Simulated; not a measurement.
# BI3: one molecule under many settings

Aim: run BI3 under a spread of inputs, and see what each costs and gives.

Program: an electronic-structure code, Gaussian basis. Level of theory: the settings change from run to run. These are calculated values, not measurements.

1 further run of the same task is left out (set aside as unsound or not needed). Runs told in other sessions of the task aren't counted.

**1. The relaxed structure**

An earlier PBE-D4/def2-SVP relaxation fixed the geometry. I takes a core potential in def2 sets; no spin-orbit term is included.

4 atoms, charge 0, spin multiplicity 1.

Atoms are counted from 1 here; the program's logs count them from 0.

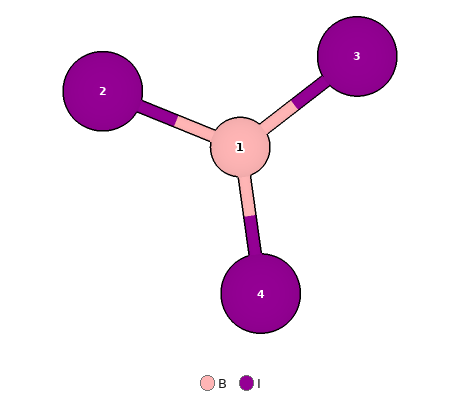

The geometry (boron pink, iodine purple); atoms are numbered from 1 in the order of the file.

**2. PBE0/def2-SVPD**

This run has D3(BJ) dispersion.

in.yaml

```yaml
crystal:
  periodic: [false, false, false]
  atoms:
    - {symbol: B, position_ang: [0.000050, 0.000036, 0.000150]}
    - {symbol: I, position_ang: [2.132690, -0.028449, 0.013669]}
    - {symbol: I, position_ang: [-1.041802, 1.861060, -0.017766]}
    - {symbol: I, position_ang: [-1.090937, -1.832647, 0.003937]}
basis:
  gaussian: {orbitals: def2-SVPD}
hamiltonian: {xc: {name: PBE0}, dispersion: d3bj}
output: {forces: true}
```

Started as:

```
$ dft run in.yaml --threads 4 --pin off --events-out ev --progress --plain --max-ram 3916MiB
```

The log of the run:

```text
Functional definition: PBE0
  name "PBE0"
  cite "Adamo & Barone, J. Chem. Phys. 110, 6158 (1999) doi:10.1063/1.478522"
  cite "Perdew, Burke & Ernzerhof, Phys. Rev. Lett. 77, 3865 (1996) doi:10.1103/PhysRevLett.77.3865"
  parent pbe
  parameter a = 0.25
  parameter kappa = 0.804
  parameter beta = 0.06672455060314922
  exchange = (1 - a)*pbe_x(kappa = kappa, mu = beta*pi^2/3) + a*exact_x
  correlation = pbe_c(beta = beta)
1525 factors; integrals over basis functions are off by at most 2.6e-4 eV
mean field evaluation 1: about -24980.3077 eV, gradient 6.0e0 eV
mean field evaluation 2: about -24980.2481 eV, gradient 7.9e0 eV
mean field evaluation 4: about -24980.4467 eV, gradient 3.6e-1 eV
mean field evaluation 8: about -24980.5132 eV, gradient 1.5e-2 eV
mean field -24980.51325135 eV, -918.0169295872 hartree, gradient 1.5e-5 eV, S^2 0.000000; 0 other end points of the search recorded, 0 dependent functions left out
the calculation of the forces begins
reference -24980.51330991 eV, -918.0169317392 hartree; 40, 40 occupied and 85, 85 virtual orbitals, 1525 factors
Total energy: -24980.70530282 eV, -918.0239873483 hartree
Atom 0 at     0.000050     0.000036     0.000150 Å, force     0.000016     0.000210    -0.000844 eV/Å
Atom 1 at     2.132690    -0.028449     0.013669 Å, force    -0.247627     0.003660    -0.001315 eV/Å
Atom 2 at    -1.041802     1.861060    -0.017766 Å, force     0.121330    -0.215859     0.002338 eV/Å
Atom 3 at    -1.090937    -1.832647     0.003937 Å, force     0.126280     0.211989    -0.000180 eV/Å
Dipole moment:     0.000007    -0.000022    -0.000024 e Å
```

It took 1.6 s on 4 threads of Intel Xeon 6975P-C, shared host.

Largest force 0.248 eV/Å, dipole 0.00 D.

**3. wB97X-V/def2-mTZVP**

Set apart from the defaults: multiplicity 3.

Edit in.yaml of step 2 so:

```diff
@@ -8,4 +8,6 @@
 basis:
-  gaussian: {orbitals: def2-SVPD}
-hamiltonian: {xc: {name: PBE0}, dispersion: d3bj}
+  gaussian: {orbitals: def2-mTZVP}
+magnetization: {spin_polarized: true, initial_magnetization: 2}
+hamiltonian: {xc: {name: wB97X-V}}
+scf: {omitted_lower_state_checks: [starts]}
 output: {forces: true}
```

The command is unchanged.

The log of the run, shortened:

```text
Functional definition: wB97X-V
  name "wB97X-V"
  cite "Mardirossian & Head-Gordon, Phys. Chem. Chem. Phys. 16, 9904 (2014) doi:10.1039/C3CP54374A"
  cite "Becke, J. Chem. Phys. 107, 8554 (1997) doi:10.1063/1.475007"
  cite "Vydrov & Van Voorhis, J. Chem. Phys. 133, 244103 (2010) doi:10.1063/1.3521275"
[...]
      + integral(e_c_pw_opposite_spin*poly(b97_u_opposite, cos0, cos1)) + vv10(b, c)
[...]
1175 factors; integrals over basis functions are off by at most 3.8e-4 eV
274 factors; integrals over basis functions are off by at most 1.5e-5 eV
[...]
mean field -24969.00255122 eV, -917.5939191595 hartree, gradient 8.5e-7 eV, S^2 2.015110; 0 other end points of the search recorded, 0 dependent functions left out
[...]
reference -24969.00254964 eV, -917.5939191016 hartree; 41, 39 occupied and 86, 88 virtual orbitals, 1175 factors
Total energy: -24969.00254964 eV, -917.5939191016 hartree
Atom 0 at     0.000050     0.000036     0.000150 Å, force     0.001183     0.001220     0.000607 eV/Å
Atom 1 at     2.132690    -0.028449     0.013669 Å, force    -0.207953     0.002363    -0.001538 eV/Å
Atom 2 at    -1.041802     1.861060    -0.017766 Å, force     0.100993    -0.181799     0.001523 eV/Å
Atom 3 at    -1.090937    -1.832647     0.003937 Å, force     0.105777     0.178215    -0.000592 eV/Å
Dipole moment:    -0.000667    -0.000556    -0.000063 e Å
Checks for a lower state left out: starts
```

Wall time 21 s (4 threads of Intel Xeon 6975P-C, shared host); peak memory 0.69 GiB.

Largest force 0.208 eV/Å, dipole 0.00 D, ⟨S²⟩ 2.015.

**4. HF/def2-SVP**

Set apart from the defaults: charge -1, multiplicity 2, finite nuclei.

Edit in.yaml of step 3 so:

```diff
@@ -8,5 +8,6 @@
 basis:
-  gaussian: {orbitals: def2-mTZVP}
-magnetization: {spin_polarized: true, initial_magnetization: 2}
-hamiltonian: {xc: {name: wB97X-V}}
+  gaussian: {orbitals: def2-SVP, nuclear_model: gaussian}
+total_charge: -1
+magnetization: {spin_polarized: true, initial_magnetization: 1}
+hamiltonian: {xc: {name: HF}}
 scf: {omitted_lower_state_checks: [starts]}
```

Launched as before.

The log of the run, shortened:

```text
Functional definition: HF
  name "HF"
  cite "Fock, Z. Phys. 61, 126 (1930) doi:10.1007/BF01340294"
  parent pbe
[...]
1146 factors; integrals over basis functions are off by at most 4.6e-4 eV
[...]
mean field -24890.57215549 eV, -914.7116552784 hartree, gradient 3.4e-5 eV, S^2 0.778765; 0 other end points of the search recorded, 0 dependent functions left out
[...]
reference -24890.57215549 eV, -914.7116552784 hartree; 41, 40 occupied and 51, 52 virtual orbitals, 1146 factors
Total energy: -24890.57215549 eV, -914.7116552784 hartree
Atom 0 at     0.000050     0.000036     0.000150 Å, force     0.000033     0.000405     0.001192 eV/Å
Atom 1 at     2.132690    -0.028449     0.013669 Å, force     1.268263    -0.016555     0.007760 eV/Å
Atom 2 at    -1.041802     1.861060    -0.017766 Å, force    -0.619105     1.107026    -0.010930 eV/Å
Atom 3 at    -1.090937    -1.832647     0.003937 Å, force    -0.649192    -1.090876     0.001978 eV/Å
Dipole moment:     0.000009    -0.000010    -0.000075 e Å
Checks for a lower state left out: starts
```

Run time: 1.9 s. Hardware: 4 threads of Intel Xeon 6975P-C, shared host.

Largest force 1.269 eV/Å, ⟨S²⟩ 0.779.

**5. wB97/def2-SVP**

Set apart from the defaults: charge -1, multiplicity 2, density fitting with def2-universal-jkfit.

Edit in.yaml of step 4 so:

```diff
@@ -8,7 +8,6 @@
 basis:
-  gaussian: {orbitals: def2-SVP, nuclear_model: gaussian}
+  gaussian: {orbitals: def2-SVP, fitting: {mean_field: def2-universal-jkfit}}
 total_charge: -1
 magnetization: {spin_polarized: true, initial_magnetization: 1}
-hamiltonian: {xc: {name: HF}}
+hamiltonian: {xc: {name: wB97}}
 scf: {omitted_lower_state_checks: [starts]}
-output: {forces: true}
```

The command is unchanged.

The log of the run, shortened:

```text
Functional definition: wB97
  name "wB97"
  cite "Chai & Head-Gordon, J. Chem. Phys. 128, 084106 (2008) doi:10.1063/1.2834918"
  cite "Becke, J. Chem. Phys. 107, 8554 (1997) doi:10.1063/1.475007"
[...]
  # The coefficients of nought are those of the uniform gas.
[...]
      + integral(e_c_pw_opposite_spin*poly(b97_u_opposite, 1, cos1, cos2, cos3, cos4))
[...]
729 factors; integrals over basis functions are off by at most 1.0e-2 eV
729 factors; integrals over basis functions are off by at most 6.1e-7 eV
[...]
mean field -24984.25370807 eV, -918.1543888361 hartree, gradient 1.4e-5 eV, S^2 0.759849; 0 other end points of the search recorded, 0 dependent functions left out
reference -24984.25370068 eV, -918.1543885646 hartree; 41, 40 occupied and 51, 52 virtual orbitals, 729 factors
Total energy: -24984.25370068 eV, -918.1543885646 hartree
Checks for a lower state left out: starts
```

Run time: 3.7 s. Hardware: 4 threads of Intel Xeon 6975P-C, shared host.

⟨S²⟩ 0.760.

**6. The runs in one table**

| level | charge | multiplicity | geometry | functions | energy (eV) | time |
| --- | --- | --- | --- | --- | --- | --- |
| PBE0/def2-SVPD | 0 | 1 | relaxed | 125 | -24980.705 | 1.6 s |
| wB97X-V/def2-mTZVP | 0 | 3 | relaxed | 127 | -24969.003 | 21 s |
| HF/def2-SVP | -1 | 2 | relaxed | 92 | -24890.572 | 1.9 s |
| wB97/def2-SVP | -1 | 2 | relaxed | 92 | -24984.254 | 3.7 s |

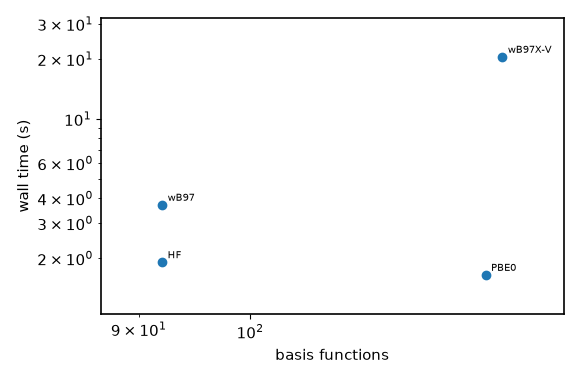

Wall time against the number of basis functions (shared host).

**7. Results**

| quantity | value |
| --- | --- |
| runs | 4 |
| quickest | PBE0/def2-SVPD, 1.6 s |
| slowest | wB97X-V/def2-mTZVP, 21 s |

**Reading.** The runs differ in state or geometry as well as level, so their energies can't be set against each other. Run time spans a factor of 12, from PBE0/def2-SVPD to wB97X-V/def2-mTZVP. The jobs differ in tasks and options as well as level. At the PBE-D4/def2-SVP geometry and in the same state, the sound runs without point charges leave forces up to 0.25 eV/Å (PBE0/def2-SVPD).
